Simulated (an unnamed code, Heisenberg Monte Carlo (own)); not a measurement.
# Ca3MnN3: the spin model worked by hand

The couplings of Ca3MnN3 come from one DFT run. What ordering temperature do they give in mean field, and can the program's values be reproduced by hand?

Calculated with the unnamed code; LDA with U = 3.2 eV on Mn d; plane-wave spin-polarised DFT, collinear, default PAW files, exchange couplings from one run's states.

In doubt: couplings from runs with rigid moments are approximate, which bears on exchange couplings and what follows from them.

**1. The structure**

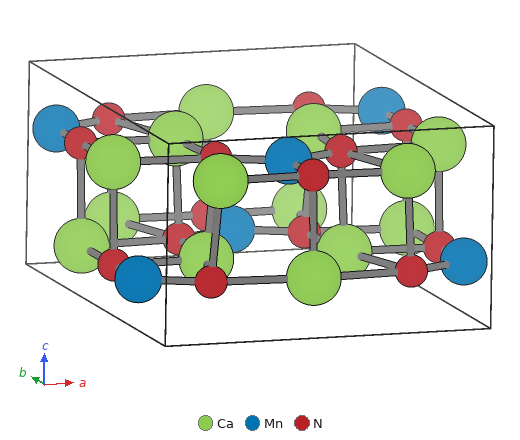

The cell as given, slightly off an axis (calcium green, manganese blue, nitrogen red). This picture shows the conventional cell, with its axes. Some periodic images of atoms are drawn too.

**2. What the run gave**

input.yaml

```yaml
crystal:
  lattice:
    - [4.18240966, -5.1105152, 0.0]
    - [4.18240966, 5.1105152, 0.0]
    - [0.0, 0.0, 5.01954311]
  atoms:
    - { symbol: Ca, position: [0.67140434, 0.90391259, 0.75] }
    - { symbol: Ca, position: [0.39238075, 0.60761925, 0.25] }
    - { symbol: Ca, position: [0.90391259, 0.67140434, 0.25] }
    - { symbol: Ca, position: [0.60761925, 0.39238075, 0.75] }
    - { symbol: Ca, position: [0.32859566, 0.09608741, 0.25] }
    - { symbol: Ca, position: [0.09608741, 0.32859566, 0.75] }
    - { symbol: Mn, position: [0.80057552, 0.19942448, 0.25], spin: 1.7 }
    - { symbol: Mn, position: [0.19942448, 0.80057552, 0.75], spin: -1.7 }
    - { symbol: "N", position: [0.68158012, 0.93352035, 0.25] }
    - { symbol: "N", position: [0.37441848, 0.62558152, 0.75] }
    - { symbol: "N", position: [0.62558152, 0.37441848, 0.25] }
    - { symbol: "N", position: [0.93352035, 0.68158012, 0.75] }
    - { symbol: "N", position: [0.31841988, 0.06647965, 0.75] }
    - { symbol: "N", position: [0.06647965, 0.31841988, 0.25] }
magnetization:
  spin_polarized: true
kpoints:
  mp_grid: { grid: [4, 4, 6] }
  band_path:
    path:
      - [0.0, 0.0, 0.0]
      - [0.5, -0.5, 0.0]
      - [0.5825582409, -0.4174417591, 0.0]
      - [0.4174417591, 0.4174417591, 0.0]
      - [0.0, 0.0, 0.0]
      - [0.0, 0.0, -0.5]
      - [0.4174417591, 0.4174417591, -0.5]
    npoints: 11
hamiltonian:
  xc: lda
  hubbard:
    sites: [{ species: Mn, l: d, u_eff: 3.2, starting_ns: occupation_matrices }]
scf:
  occupations: { method: fermi_dirac, width: 0.02 }
  lower_state_search: "off"
output:
  write_bands: true
  eigenstates:
    nscf_kmesh: { grid: [4, 4, 6] }
    top_band: c90
    exchange_couplings: { magnetic: [{ species: Mn }], moments: constrained }
checkpoint:
  read: ground.run
```

Started as:

```bash
$ dft run input.yaml --threads 4 --pin off --max-ram 15360MiB --backend cpu --events-out ev --progress --plain --runs-dir out
```

Numbers of over 12 decimals in the logs are rounded to 6 here.

Output:

```text
[...]
k-point 1 ↑: bands = [... 56 lower, 7.5863, 8.0170, 8.7813, 8.8700, 10.4400, 10.5357, 10.8455, 11.0834, ... 12 higher]
  k-point 2 ↑: bands = [... 56 lower, 7.4994, 8.1985, 8.6513, 8.7127, 10.3201, 10.3723, 10.4951, 11.2856, ... 12 higher]
  k-point 27 ↓: bands = [... 56 lower, 7.5196, 8.1200, 8.6284, 8.6788, 10.1119, 10.2605, 10.3492, 10.3551, ... 12 higher]
Occupation matrices written to <dir>
[key lines of the parts left out:]
SCF converged after 16 iterations
Magnetization: -0.0000 μB (60.0000 up, 60.0000 down)
Free energy (F): -20569.924968 eV
Fermi energy:    9.566963 eV
```

Wall time 7.7 min (4 threads of Arm Neoverse V1, shared host); peak memory 3 GiB; 30 min of CPU time.

This run about the antiferromagnetic state, at constrained moments, gave the couplings below. The convention is E = −Σ J_ij e_i·e_j over ordered pairs of unit vectors, so every pair counts twice and J > 0 favours parallel moments. The Mn atoms that carry the moments see the same couplings, so one of them stands for all; s is +1 for neighbours whose moment is parallel in this state and −1 for opposed ones.

```
distance (Å)  neighbours z   s  J (meV)
        4.79             2  -1    -2.03
        4.99             4  -1    -1.65
        5.02             2  +1   -0.298
        6.60             4  +1   -0.277
        6.64             2  -1    -2.37
        8.29             8  +1  0.00528
        8.36             2  +1   -0.366
```

Shells beyond 8.36 Å are left out: from this cut on the running sum stays, over the next shells, within 2.5 % of the sum out to 11.4 Å, so closeness to the program's value is partly built in; the exercise shows the formula.

**3. Mean-field temperature**

Replace the neighbours of one spin by their thermal mean, ⟨e_j⟩ = s_j m ẑ. Since each pair enters the energy twice, the spin feels E = −h e_z with h = 2 J₀ m and J₀ = Σ z s J. A classical unit vector in this field has m = L(h/k_BT), and the Langevin function starts as L(x) ≈ x/3. A solution with m ≠ 0 first appears where 2 J₀/(3 k_BT) = 1.

| distance (Å) | z × s × J | term (meV) | running J₀ (meV) | 2 J₀/3k_B (K) |
| --- | --- | --- | --- | --- |
| 4.79 | 2 × (-1) × (-2.03) | 4.06 | 4.06 | 31.4 |
| 4.99 | 4 × (-1) × (-1.65) | 6.6 | 10.7 | 82.5 |
| 5.02 | 2 × (+1) × (-0.298) | -0.596 | 10.1 | 77.9 |
| 6.60 | 4 × (+1) × (-0.277) | -1.11 | 8.96 | 69.3 |
| 6.64 | 2 × (-1) × (-2.37) | 4.74 | 13.7 | 106 |
| 8.29 | 8 × (+1) × (0.00528) | 0.0422 | 13.7 | 106 |
| 8.36 | 2 × (+1) × (-0.366) | -0.732 | 13.0 | 101 |

With k_B = 0.08617 meV/K: T = 2 × 13.01 / (3 × 0.08617) = 101 K. The program, summing all shells, gives 103 K.

**4. Outcome**

| Property | Result |
| --- | --- |
| J₀ from the table | 13.0 meV |
| mean-field temperature by hand | 101 K |
| mean-field temperature of the program | 103 K |

**Reading.** The table gives J₀ = 13.0 meV and a mean-field temperature of 101 K, 2.2 % from the program's value. Summed by distance, the neighbours at 4.99 Å support the order most, with 6.6 meV. The negative terms, 3 of 7, work against the order and lower J₀ by 2.44 meV together. Fluctuations lower the estimate: 69.0 K by Tyablikov, 69.8 K by Monte Carlo (own code), smoothed heat-capacity peak and 76.7 K by its susceptibility peak, against 103 K in mean field.

Caveats: In sibling runs with other settings (the kind of rotation and strain; 7 of 7 at rigid moments) the mean-field temperature, where this order stays the lowest by its couplings, runs from 72.1 to 150 K; it is not, or not firmly, in 1 (biaxial strain +4 % (normal to the conventional c)). This exercise is set only for crystals whose listed pairs give the program's mean-field value within 4 %, so that agreement is no test of the method. Temperatures are for classical spins of fixed length. Moments collapsed or turned in other starts, so a Heisenberg model is a rough guide here. The cell is a computed entry of a database, at its computed volume; whether it is the phase that this substance takes at low temperature was not checked, so the results belong to this structure alone. The program's own search for lower states was off in the run that this rests on.

[Logs and program files are shortened in this print: banners, set-up blocks, solver, clock and traceback lines can be left out without a mark of their own.]

[Logs are printed without paths, hosts, clocks, repeated set-up lines and the standing remarks that a program may print on its own settings, such as how far it seeks lower states.]

[Hosts, paths, dates, database ids (printed as entryN), source tags and the programs' standing remarks are cut or masked in the printed files.]

[Where a cell is said to come from a database of computed structures, the database is the Materials Project.]
